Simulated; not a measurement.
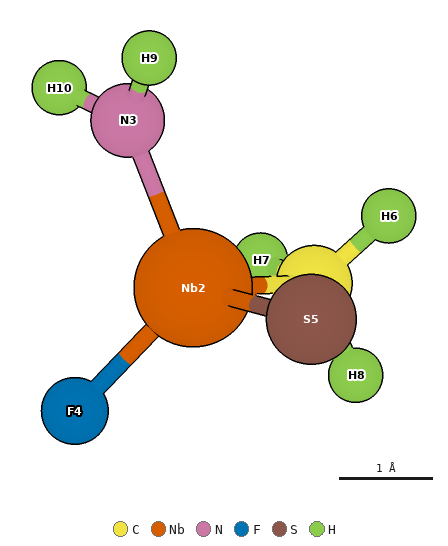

**Figure 1.** The structure (ball-and-stick view, seen at a tilt; atoms are numbered from 1 in the order of the input). Sticks mark near contacts.

Single-point calculation of CH$_{5}$FNNbS (charge +1)

System: CH$_{5}$FNNbS, charge +1, multiplicity 2.
Method: UKS r2SCAN50/def2-mTZVPP.

The geometry comes from this level: PBE0-D4/def2-TZVP. Figures and captions count atoms from 1; the log counts them from 0 in places.

Input
```yaml
crystal:
  periodic: [false, false, false]
  atoms:
    - {symbol: C, position_ang: [-1.355047, -0.746843, -0.080246]}
    - {symbol: Nb, position_ang: [0.309408, 0.502364, -0.575940]}
    - {symbol: N, position_ang: [1.588711, 0.255216, 0.867718]}
    - {symbol: F, position_ang: [0.909226, -0.019183, -2.268798]}
    - {symbol: S, position_ang: [-0.430674, 2.504637, -0.442169]}
    - {symbol: H, position_ang: [-1.795056, -0.484799, 0.884094]}
    - {symbol: H, position_ang: [-1.028102, -1.793026, -0.050542]}
    - {symbol: H, position_ang: [-2.124457, -0.637745, -0.852301]}
    - {symbol: H, position_ang: [1.823693, 0.928317, 1.582642]}
    - {symbol: H, position_ang: [2.185398, -0.559938, 0.938441]}
basis:
  gaussian: {orbitals: def2-mTZVPP}
total_charge: 1
magnetization: {spin_polarized: true, initial_magnetization: 1}
hamiltonian: {xc: {name: r2SCAN50}}
output: {forces: true}
```

Machine: 4 threads of INTEL XEON PLATINUM @ 2.10GHz, 23 GiB of memory available, shared host.

Command:
```bash
dft run in.yaml --threads 4 --pin off --events-out ev --progress --plain --max-ram 10444MiB
```

The program's output
```
Functional definition: r2SCAN50
  name "r2SCAN50"
  cite "Bursch, Neugebauer, Ehlert & Grimme, J. Chem. Phys. 156, 134105 (2022) doi:10.1063/5.0086040"
  cite "Furness, Kaplan, Ning, Perdew & Sun, J. Phys. Chem. Lett. 11, 8208 (2020) doi:10.1021/acs.jpclett.0c02405"
  cite "Furness, Kaplan, Ning, Perdew & Sun, J. Phys. Chem. Lett. 11, 9248 (2020) doi:10.1021/acs.jpclett.0c03077"
  parent r2scan
  parameter a = 0.5
  parameter k0 = 0.174
  parameter k1 = 0.065
  parameter a1 = 4.9479
  exchange = (1 - a)*r2scan_x(k0 = k0, k1 = k1, a1 = a1) + a*exact_x
  correlation = r2scan_c
1465 factors; integrals over basis functions are off by at most 1.3e-3 eV
mean field evaluation 1: about -17687.3266 eV, gradient 6.1e1 eV
mean field evaluation 2: about -17653.0191 eV, gradient 1.1e2 eV
mean field evaluation 4: about -17701.1372 eV, gradient 4.4e0 eV
mean field evaluation 8: about -17701.2936 eV, gradient 7.3e-1 eV
mean field evaluation 16: about -17701.3017 eV, gradient 6.8e-2 eV
mean field evaluation 32: about -17701.3085 eV, gradient 2.5e-5 eV
mean field -17701.30847944 eV, -650.5110882417 hartree, gradient 1.4e-6 eV, S^2 0.760449; 6 other end points of the search recorded, 0 dependent functions left out
the calculation of the forces begins
reference -17701.30848846 eV, -650.5110885732 hartree; 28, 27 occupied and 124, 125 virtual orbitals, 1465 factors
Total energy: -17701.30848846 eV, -650.5110885732 hartree
Atom 0 at    -1.355047    -0.746843    -0.080246 Å, force     0.342005     0.105212    -0.094168 eV/Å
Atom 1 at     0.309408     0.502364    -0.575940 Å, force     1.973914    -4.694643    -0.558537 eV/Å
Atom 2 at     1.588711     0.255216     0.867718 Å, force    -0.729196     0.057077    -0.759763 eV/Å
Atom 3 at     0.909226    -0.019183    -2.268798 Å, force    -0.468632     0.427489     1.374879 eV/Å
Atom 4 at    -0.430674     2.504637    -0.442169 Å, force    -1.354266     3.752331     0.195695 eV/Å
Atom 5 at    -1.795056    -0.484799     0.884094 Å, force     0.190664     0.001691    -0.067028 eV/Å
Atom 6 at    -1.028102    -1.793026    -0.050542 Å, force    -0.049175     0.284783     0.028020 eV/Å
Atom 7 at    -2.124457    -0.637745    -0.852301 Å, force     0.268125     0.042505     0.039751 eV/Å
Atom 8 at     1.823693     0.928317     1.582642 Å, force    -0.070894    -0.138043    -0.070913 eV/Å
Atom 9 at     2.185398    -0.559938     0.938441 Å, force    -0.102545     0.161598    -0.087935 eV/Å
Dipole moment:     0.009879     0.049688     0.661478 e Å
```

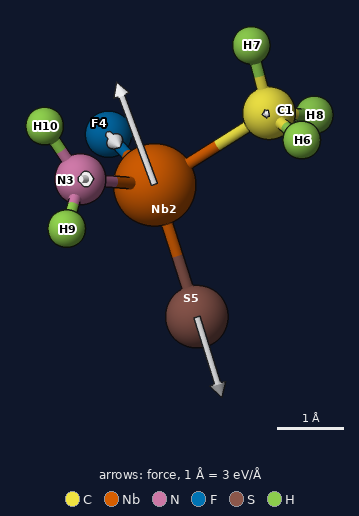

**Figure 2.** Forces on the atoms as white arrows (ball-and-stick view, seen at a tilt; atoms are numbered from 1 in the order of the input); the smallest are left out. The largest act on Nb2 (5.12 eV/Å); S5 (3.99 eV/Å). The geometry is not a stationary point of this energy.

Results in brief

- outcome: converged
- total energy: −17701.3085 eV
- ⟨S²⟩: 0.760
- SCF solution under orbital rotations: stable
- largest force (length of the vector): 5.123 eV/Å
- wall time: 18 s (CPU time 67 s)
- peak memory: 0.71 GiB

Hardware used: 4 threads of Intel Xeon Platinum 8581C. The machine was shared, and the program was a development build.
